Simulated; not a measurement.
# Ag2S (P2_1/c): the LDA gap against the k mesh of the density

Wanted: the cheapest k mesh of the density that holds the LDA gap of Ag2S (P2_1/c).

Calculated with an electronic-structure code; DFT, LDA, plane waves, PAW.

## 1. The structure

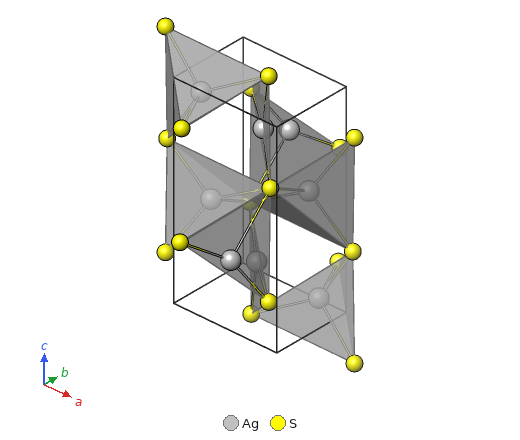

The cell as given, slightly off an axis (silver light grey, sulfur yellow). Some periodic images of atoms are drawn too.

The cell and positions come from the Crystallography Open Database and are kept as given unless a step says otherwise. The default PAW set here is soft_2. Its files were made with PBE.

## 2. k mesh of the density: 2×2×2

input.yaml

```yaml
crystal:
  lattice:
    - [4.231, 0.0, 0.0]
    - [0.0, 6.93, 0.0]
    - [-2.9302236439, 0.0, 7.7552644279]
  atoms:
    - { symbol: Ag, position: [0.4562, 0.9831, 0.6925] }
    - { symbol: Ag, position: [0.5438, 0.4831, 0.8075] }
    - { symbol: Ag, position: [0.5438, 0.0169, 0.3075] }
    - { symbol: Ag, position: [0.4562, 0.5169, 0.1925] }
    - { symbol: Ag, position: [0.8535, 0.6787, 0.5638] }
    - { symbol: Ag, position: [0.1465, 0.1787, 0.9362] }
    - { symbol: Ag, position: [0.1465, 0.3213, 0.4362] }
    - { symbol: Ag, position: [0.8535, 0.8213, 0.0638] }
    - { symbol: S, position: [0.2388, 0.762, 0.8694] }
    - { symbol: S, position: [0.7612, 0.262, 0.6306] }
    - { symbol: S, position: [0.7612, 0.238, 0.1306] }
    - { symbol: S, position: [0.2388, 0.738, 0.3694] }
kpoints:
  mp_grid: { grid: [2, 2, 2] }
  band_path:
    path:
      - [0.0, 0.0, 0.0]
      - [0.0, 0.5, 0.0]
      - [0.0, 0.5, 0.5]
      - [0.0, 0.0, 0.5]
      - [-0.5, 0.0, 0.5]
      - [-0.5, 0.5, 0.5]
      - [-0.5, 0.5, 0.0]
      - [-0.5, 0.0, 0.0]
      - [-0.1, 0.0, 0.0]
    npoints: 1
hamiltonian:
  xc: lda
scf:
  occupations: { method: fixed }
  n_extra_bands: 8
output:
  eigenvalues: true
```

Command:

```sh
dft run input.yaml --threads 3 --pin off --max-ram 92160MiB --backend cuda --events-out ev --progress --plain --runs-dir out --devices 1 --max-vram 13GiB
```

Numbers of over 12 decimals in the logs are rounded to 6 here.

What it wrote:

```text
scf.n_extra_bands = 8 over 88 filled bands (N_el = 176.0): the run solves 96 bands
GPUs: using 1 of 1 available (devices: 1).
Engine: dft, x86_64-unknown-linux-gnu
Pseudopotentials: kind: paw
Pseudopotential: Ag, paw, valence charge 19, recommended cutoff 420 eV (normal), Ag.paw
Pseudopotential: S, paw, valence charge 6, recommended cutoff 420 eV (normal), S.paw
Functional definition: SPW92
  exchange = slater_x
  correlation = pw_c
device memory: the entry about to start is reckoned to put 5.7 GiB on a device that reports 27.1 GiB free (of which the cap on the GPU budget leaves the run 13.0 GiB)
GPU FFT provider: cuFFT
GPU libraries: cuBLAS 13.8.2, cuFFT 12.4.0, cuSOLVER 12.3.4
Crystal: 12 atoms, lattice volume = 227.391 Å³
Basis set: ecut = 420 eV, 4439 PW (Γ)
Bands: 96, of which v1, the nominal top of the filled ones, is band 88 counted from 1 (87 counted from 0)
Symmetry: 4 space group operations
Space group: P21/c (ITA 14), of the structure as read, at distance tolerance 6.1e-5 Å
k-points: 8
Non-local potential: Ag, projectors of the file, l = 0: 3, l = 1: 2, l = 2: 2, l = 3: 1
Non-local potential: S, projectors of the file, l = 0: 2, l = 1: 2, l = 2: 2
PAW form: soft (Blöchl's): semilocal exchange-correlation on the pseudo side does not see the compensation charge
PAW frozen core: Ag, regenerated for the run's functional, and the local potential with it (the file was generated under x = pbe(κ = 0.804, μ = 0.219515), c = pbe(β = 0.066725))
PAW frozen core: S, regenerated for the run's functional, and the local potential with it (the file was generated under x = pbe(κ = 0.804, μ = 0.219515), c = pbe(β = 0.066725))
PAW one-centre angular grid: Ag, 590 points (default); XC on 64 Gauss nodes
PAW one-centre angular grid: S, 110 points (default); XC on 64 Gauss nodes
Initial density: superposition of atomic densities (neutral atoms: chi_scale 0, normalization atom), corrected by the library's trained network
Initial wavefunctions: pseudopotential atomic-orbital guess
GPU buffer pool allocated for 86400 grid points (all kernels)
GPU transforms: local potential and band sums: pruned to the plane-wave sphere, on 30×48×60
Functional: x = slater, c = lda
SCF iter   1: F=—  HF=-63142.101442 eV  |F-HF|=—  |Δ(HF+E_count)|=         —  Δρ=1.29e-2  dr2=3.35e-1  ethr=1.77e-3  ⟨swp⟩=4.1  Hψ=2223  notcnv=0  defer=32
preconditioner: auto → Resta (q_TF=auto, 2.614 Å⁻¹)  ε∞=14.7  [insulator: Δε(μ)=0.585 eV  Ē_g=7.049 eV  n_scr=72 (ndim 8)  ℏωp=26.1 eV  f_vac=0.002  ε∞_Penn≈14.7]
SCF iter   2: F=—  HF=-63142.017167 eV  |F-HF|=—  |Δ(HF+E_count)|=   8.43e-2  Δρ=4.46e-3  dr2=3.35e-2  ethr=1.90e-4  ⟨swp⟩=2.0  Hψ=1301  notcnv=0  defer=48
SCF iter   3: F=—  HF=-63142.009631 eV  |F-HF|=—  |Δ(HF+E_count)|=   7.54e-3  Δρ=1.93e-3  dr2=6.81e-3  ethr=1.90e-5  ⟨swp⟩=2.4  Hψ=1100  notcnv=0  defer=48
SCF iter   4: F=—  HF=-63142.008759 eV  |F-HF|=—  |Δ(HF+E_count)|=   8.72e-4  Δρ=2.93e-4  dr2=2.06e-4  ethr=3.87e-6  ⟨swp⟩=2.0  Hψ=1173  notcnv=0  defer=48
SCF iter   5: F=—  HF=-63142.005882 eV  |F-HF|=—  |Δ(HF+E_count)|=   2.88e-3  Δρ=1.07e-4  dr2=2.62e-5  ethr=1.17e-7  ⟨swp⟩=2.0  Hψ=1155  notcnv=0  defer=26
SCF iter   6: F=—  HF=-63142.008386 eV  |F-HF|=—  |Δ(HF+E_count)|=   2.50e-3  Δρ=4.36e-5  dr2=4.15e-6  ethr=1.49e-8  ⟨swp⟩=2.0  Hψ=1343  notcnv=0  defer=26
SCF iter   7: F=—  HF=-63142.008385 eV  |F-HF|=—  |Δ(HF+E_count)|=   6.53e-7  Δρ=9.08e-6  dr2=2.81e-7  ethr=2.36e-9  ⟨swp⟩=2.1  Hψ=1271  notcnv=0  defer=26
SCF iter   8: F=-63142.008385 eV  HF=-63142.008385 eV  |F-HF|=1.10e-8  |Δ(HF+E_count)|=   1.76e-8  Δρ=2.93e-6  dr2=2.74e-8  ethr=5.68e-11  ⟨swp⟩=7.4  Hψ=2383  notcnv=0
SCF 1 converged in 8 iterations: F = -63142.008385 eV  dr2 = 2.74e-8
[...]
device memory: the entry about to start is reckoned to put 3.9 GiB on a device that reports 26.9 GiB free (of which the cap on the GPU budget leaves the run 13.0 GiB)
NSCF: frozen V_eff on 9 k-points
SCF converged after 8 iterations
Free energy (F): -63142.008385 eV
Harris-Foulkes:  -63142.008385 eV  (|F-HF|=1.10e-8)
Internal energy: -63142.008385 eV  (E = F + TS)
E sigma→0 (E₀):  -63142.008385 eV
Fermi energy:    11.715015 eV
--- Per-component energies (eV) ---
  E_band       = -2483.401819
  E_kinetic    = 4644.678218
  E_local      = -22250.646095  (includes V_loc(G=0)·N_el)
  E_nonlocal   = 823.296414
  E_hartree    = 9928.806840
  E_xc         = -1845.119908
  E_vxc        = -2215.674777  (∫ρ·V_xc dr)
  E_paw        = -32447.700137  (= ΣΔE_a)
  E_vpaw       = -3342.660722  (= ΣTr[D̂ρ^β])
  E_aug_tail   = 0.002072  (compensation charges beyond the density's cutoff)
  E_ewald      = -22001.737038
  E_core_change = 6.411250  (= ΣΔE_core)
  E_smearing   = -0.000000  (= −TS)
  E_closure    = -0.000000  (closes the sum)
  Σ components = -63142.008385   (vs F -63142.008385, Δ=0.00e0)
--- Band table (eV; the first three rows and the last of 8) ---
  k-point 0: bands = [... 84 lower, 11.0073, 11.1628, 11.6416, 11.7150, 12.3147, 12.5830, 14.0756, 14.5594, ... 4 higher]
  k-point 1: bands = [... 84 lower, 11.0235, 11.0235, 11.4416, 11.4416, 13.2153, 13.2153, 14.0889, 14.0889, ... 4 higher]
  k-point 2: bands = [... 84 lower, 11.1957, 11.1957, 11.6424, 11.6424, 12.8141, 12.8141, 13.2035, 13.2035, ... 4 higher]
  k-point 7: bands = [... 84 lower, 11.0221, 11.0221, 11.0953, 11.0953, 13.9397, 13.9397, 14.5769, 14.5769, ... 4 higher]
```

Elapsed: 12 s, on 1 × NVIDIA H100 80GB HBM3 (shared by 6 runs) with 3 threads of AMD EPYC 7R13 (Zen 3), shared host; peak memory 0.95 GiB; 11 s of CPU time.

Numbers from this step:

* gap: 0.5699 eV
* valence top at: k = (-0.100, 0.000, 0.000)
* conduction bottom at: Γ
* least direct gap: 0.5997 eV

The gap is indirect, with the least direct gap 0.03 eV higher.

## 3. k mesh of the density: 4×2×2

Edit input.yaml of step 2 so:

```diff
@@ -19,3 +19,3 @@
 kpoints:
-  mp_grid: { grid: [2, 2, 2] }
+  mp_grid: { grid: [4, 2, 2] }
   band_path:
@@ -39 +39,5 @@
   eigenvalues: true
+  write_density: true
+  write_potential: true
+  elf: true
+  volumetric_format: npy
```

What it wrote:

```text
[...]
GPUs: using 1 of 1 available (devices: 1).
[...]
GPU FFT provider: cuFFT
GPU libraries: cuBLAS 13.8.2, cuFFT 12.4.0, cuSOLVER 12.3.4
Crystal: 12 atoms, lattice volume = 227.391 Å³
Basis set: ecut = 420 eV, 4439 PW (Γ)
Bands: 96, of which v1, the nominal top of the filled ones, is band 88 counted from 1 (87 counted from 0)
Symmetry: 4 space group operations
[...]
k-points: 12 of 16
[...]
--- Band table (eV; the first three rows and the last of 12) ---
  k-point 0: bands = [... 84 lower, 10.9912, 11.1481, 11.6108, 11.7021, 12.3007, 12.5837, 14.0798, 14.5540, ... 4 higher]
  k-point 1: bands = [... 84 lower, 11.0059, 11.0059, 11.4144, 11.4144, 13.2039, 13.2039, 14.0843, 14.0843, ... 4 higher]
  k-point 2: bands = [... 84 lower, 11.1654, 11.1654, 11.6221, 11.6221, 12.8144, 12.8144, 13.1964, 13.1964, ... 4 higher]
  k-point 11: bands = [... 84 lower, 11.0088, 11.0088, 11.0793, 11.0793, 13.9360, 13.9360, 14.5671, 14.5671, ... 4 higher]
[key lines of the parts left out:]
SCF converged after 8 iterations
Free energy (F): -63142.710619 eV
Fermi energy:    11.702110 eV
```

Run time: 7.8 s. Hardware: 1 × NVIDIA H100 80GB HBM3 (shared by 6 runs) with 3 threads; peak memory 1 GiB; 10 s of CPU time.

This step gave:

```yaml
gap: 0.5691 eV
valence_top_at: k = (-0.100, 0.000, 0.000)
conduction_bottom_at: Γ
least_direct_gap: 0.5986 eV
```

The gap is 0.569 eV, −0.001 eV from the run before at this level.

## 4. k mesh of the density: 6×4×4 (the default)

Edit input.yaml of step 3 so:

```diff
@@ -19,3 +19,3 @@
 kpoints:
-  mp_grid: { grid: [4, 2, 2] }
+  mp_grid: { grid: [6, 4, 4] }
   band_path:
@@ -26,8 +26,10 @@
       - [0.0, 0.0, 0.5]
+      - [0.0, 0.0, 0.0]
       - [-0.5, 0.0, 0.5]
       - [-0.5, 0.5, 0.5]
+      - [0.0, 0.5, 0.0]
       - [-0.5, 0.5, 0.0]
       - [-0.5, 0.0, 0.0]
-      - [-0.1, 0.0, 0.0]
-    npoints: 1
+      - [0.0, 0.0, 0.0]
+    npoints: 10
 hamiltonian:
@@ -35,3 +37,3 @@
 scf:
-  occupations: { method: fixed }
+  occupations: { method: fermi_dirac, width: 0.02 }
   n_extra_bands: 8
```

What it wrote:

```text
[...]
GPUs: using 1 of 1 available (devices: 1).
[...]
GPU FFT provider: cuFFT
GPU libraries: cuBLAS 13.8.2, cuFFT 12.4.0, cuSOLVER 12.3.4
Crystal: 12 atoms, lattice volume = 227.391 Å³
Basis set: ecut = 420 eV, 4439 PW (Γ)
Bands: 96, of which v1, the nominal top of the filled ones, is band 88 counted from 1 (87 counted from 0)
Symmetry: 4 space group operations
[...]
k-points: 42 of 96
[...]
--- Band table (eV; the first three rows and the last of 42) ---
  k-point 0: bands = [... 84 lower, 10.9813, 11.1361, 11.6006, 11.6897, 12.2922, 12.5826, 14.0769, 14.5496, ... 4 higher]
  k-point 1: bands = [... 84 lower, 10.9671, 11.0791, 11.3665, 11.5542, 12.6468, 13.1302, 13.7649, 14.5688, ... 4 higher]
  k-point 2: bands = [... 84 lower, 10.9968, 10.9968, 11.4036, 11.4036, 13.1946, 13.1946, 14.0802, 14.0802, ... 4 higher]
  k-point 41: bands = [... 84 lower, 10.9995, 10.9995, 11.0714, 11.0714, 13.9327, 13.9327, 14.5624, 14.5624, ... 4 higher]
[key lines of the parts left out:]
SCF converged after 8 iterations
Free energy (F): -63142.838783 eV
Fermi energy:    12.014661 eV
```

Elapsed: 17 s, on 1 × NVIDIA H100 80GB HBM3 (shared by 6 runs) with 3 threads; peak memory 1.3 GiB; 29 s of CPU time.

Numbers from this step:

```yaml
gap: 0.5727 eV
valence_top_at: k = (-0.100, 0.000, 0.000)
conduction_bottom_at: Γ
least_direct_gap: 0.6026 eV
```

The gap is 0.573 eV, +0.004 eV from the run before at this level.

## 5. k mesh of the density: 8×6×4

Edit input.yaml of step 4 so:

```diff
@@ -19,3 +19,3 @@
 kpoints:
-  mp_grid: { grid: [6, 4, 4] }
+  mp_grid: { grid: [8, 6, 4] }
   band_path:
@@ -26,10 +26,8 @@
       - [0.0, 0.0, 0.5]
-      - [0.0, 0.0, 0.0]
       - [-0.5, 0.0, 0.5]
       - [-0.5, 0.5, 0.5]
-      - [0.0, 0.5, 0.0]
       - [-0.5, 0.5, 0.0]
       - [-0.5, 0.0, 0.0]
-      - [0.0, 0.0, 0.0]
-    npoints: 10
+      - [-0.1, 0.0, 0.0]
+    npoints: 1
 hamiltonian:
@@ -37,3 +35,3 @@
 scf:
-  occupations: { method: fermi_dirac, width: 0.02 }
+  occupations: { method: fixed }
   n_extra_bands: 8
```

What it wrote:

```text
[...]
GPUs: using 1 of 1 available (devices: 1).
[...]
GPU FFT provider: cuFFT
GPU libraries: cuBLAS 13.8.2, cuFFT 12.4.0, cuSOLVER 12.3.4
Crystal: 12 atoms, lattice volume = 227.391 Å³
Basis set: ecut = 420 eV, 4439 PW (Γ)
Bands: 96, of which v1, the nominal top of the filled ones, is band 88 counted from 1 (87 counted from 0)
Symmetry: 4 space group operations
[...]
k-points: 72 of 192
[...]
--- Band table (eV; the first three rows and the last of 72) ---
  k-point 0: bands = [... 84 lower, 10.9809, 11.1357, 11.6000, 11.6893, 12.2919, 12.5826, 14.0769, 14.5494, ... 4 higher]
  k-point 1: bands = [... 84 lower, 10.9667, 11.0786, 11.3661, 11.5536, 12.6464, 13.1301, 13.7648, 14.5687, ... 4 higher]
  k-point 2: bands = [... 84 lower, 10.9964, 10.9964, 11.4030, 11.4030, 13.1943, 13.1943, 14.0800, 14.0800, ... 4 higher]
  k-point 71: bands = [... 84 lower, 10.9991, 10.9991, 11.0710, 11.0710, 13.9326, 13.9326, 14.5622, 14.5622, ... 4 higher]
[key lines of the parts left out:]
SCF converged after 8 iterations
Free energy (F): -63142.842095 eV
Fermi energy:    11.720711 eV
```

Run time: 29 s. Hardware: 1 × NVIDIA H100 80GB HBM3 (shared by 6 runs) with 3 threads; peak memory 1.4 GiB.

Numbers from this step:

| Item | Value |
| --- | --- |
| gap | 0.5712 eV |
| valence top at | k = (0.125, 0.000, 0.000) |
| conduction bottom at | Γ |
| least direct gap | 0.6026 eV |

The gap is 0.571 eV, −0.002 eV from the run before at this level.

## 6. The series

Differences are against the last row; a negative gap means that bands overlap, and a run with a band path holds that path's time. Times are wall times on 1 × NVIDIA H100 80GB HBM3 (shared by 6 runs) with 3 threads of AMD EPYC 7R13 (Zen 3), shared host, good to a factor of about two.

```tsv
k mesh of the density	gap (eV)	direct gap (eV)	gap error (eV)	energy error (meV/atom)	irreducible k	time
2×2×2	0.570	0.600	−0.001	+69.5	8	12 s
4×2×2	0.569	0.599	−0.002	+11.0	12	7.8 s
6×4×4	0.573	0.603	+0.002	+0.3	42	17 s
8×6×4	0.571	0.603	+0.000	+0.0	72	29 s
```

## 7. What came out

| Quantity | Value |
| --- | --- |
| 2×2×2 | 0.570 eV |
| 4×2×2 | 0.569 eV |
| 6×4×4 | 0.573 eV |
| 8×6×4 | 0.571 eV |

**Reading.** The gap holds to 0.02 eV from 2×2×2 on, the cheapest setting tried. At 2×2×2 the gap is off by −0.001 eV and the energy by +69 meV/atom. The gap is read over the mesh and added points near the edges, so meshes differ mainly through the density and, for a hybrid, the exchange operator.

[Paths, hosts, dates, memory and timing lines, banners, echoed tables and standing remarks are left out of the program output.]

[Logs are printed without paths, hosts, clocks, repeated set-up lines and the standing remarks that a program may print on its own settings, such as how far it seeks lower states.]

[Runs of the session that timed out or met a known fault of the program may be left out.]

[Cells called generated may have been cut or substituted from an entry of the Crystallography Open Database or the Materials Project.]

[Hosts, paths, dates, database ids (printed as entryN), source tags and the programs' standing remarks are cut or masked in the printed files.]
